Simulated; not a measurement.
# LuHg: phonon dispersion

LuHg in the cubic space group Pm3̄m; a = 3.590 Å. Frequencies computed with PBEsol by linear response on a 4 × 4 × 4 mesh of wavevectors, at the computed lattice constants. The density of states beside it is slightly smoothed.

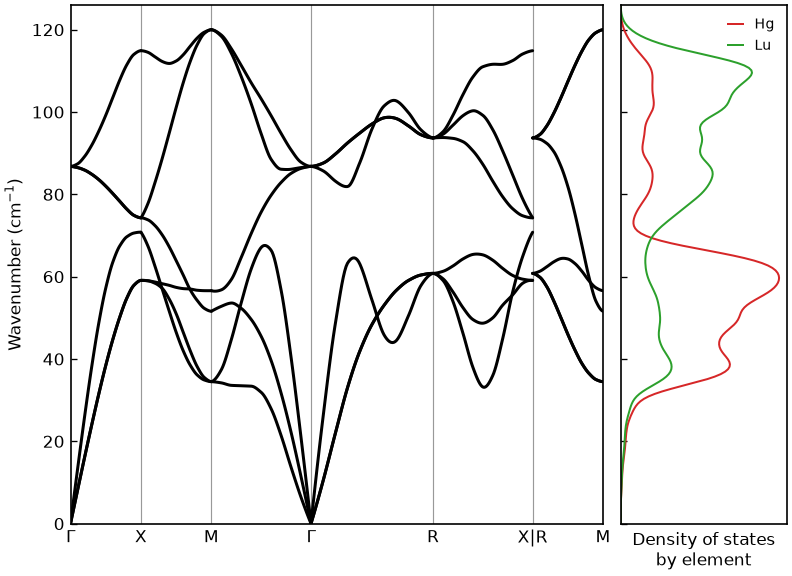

With two atoms in the primitive cell there are six branches, three of them acoustic. At 300 K the thermal energy kT corresponds to 209 cm⁻¹; the harmonic heat capacity then reaches 99 % of the classical 3R per mole of atoms. The zero-point energy comes to 13.3 meV per atom.

```
point               frequencies (cm⁻¹)
    Γ              0.0 (3×), 86.8 (3×)
    X  59.1 (2×), 70.8, 74.3 (2×), 115
    M  34.5 (2×), 51.6, 56.6, 120 (2×)
    R             60.8 (3×), 93.7 (3×)
```

Cost of the run (DFPT phonons, PBEsol, LuHg, 2 atoms, k-mesh 12×12×12, cutoff 420 eV, q-mesh 4×4×4): 9 min of wall time on 4 threads of Arm Neoverse V2, shared host.
